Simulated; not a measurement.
A structure file:

```xyz
12
Lattice="2.4649 0.0000 0.0000 -1.2324 2.1346 0.0000 0.0000 0.0000 20.8040" Properties=species:S:1:pos:R:3 pbc="T T T"
C     0.0000    1.4231   15.5576
C     0.0000    0.0000   19.1157
C     0.0000    1.4231   19.1153
C     0.0000    0.0000   15.5580
C     0.0000    0.0000    1.6883
C     1.2324    0.7115    5.2464
C     0.0000    0.0000    5.2460
C     1.2324    0.7115    1.6887
C     1.2324    0.7115    8.6230
C     0.0000    1.4231   12.1810
C     1.2324    0.7115   12.1806
C     0.0000    1.4231    8.6234
```

What does this file describe?

The element is carbon. Its lattice is rhombohedral (trigonal R), its space group R-3m (No. 166). The cell holds twelve atoms. C is linked to three C in a trigonal planar arrangement at 1.42 Å. The bonds build C layers parallel to (001).

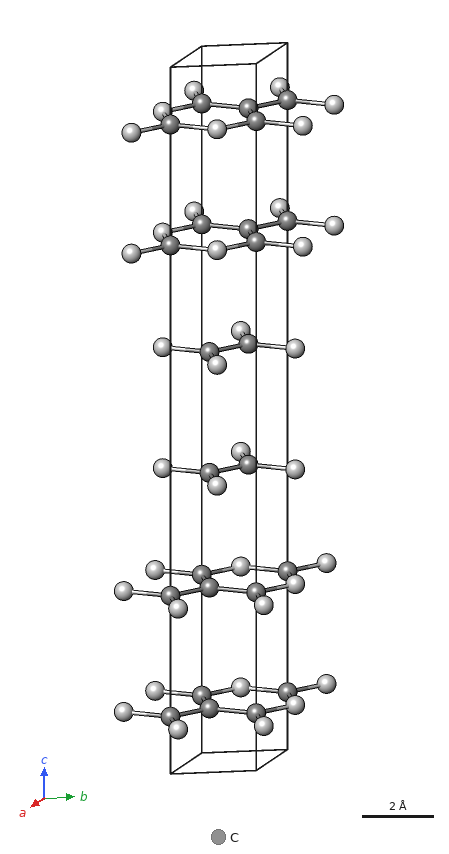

The crystal in a ball-and-stick representation, seen slightly off an axis. The lines enclose the conventional unit cell; boundary atoms appear with their images. Every bond is drawn to its end, so some atoms lie outside the box, in fainter colours. Colours: carbon grey.

The initial geometry was a structure as deposited in the Crystallography Open Database. Earlier steps of the study may have refined or changed the cell and positions. It went into a calculation with the program.

The PBE+D3(BJ) single point behind this (8 atoms in its input) needed 78 s (wall time) on 2 threads of Intel Xeon at 2.7 GHz, with a peak memory of 1.8 GiB. Launch command: `dft run input.yaml --threads 2 --pin off --max-ram 5120MiB --backend cpu --events-out ev --progress --plain --runs-dir out`. The host was shared, so the time is rough. The program was a development build.
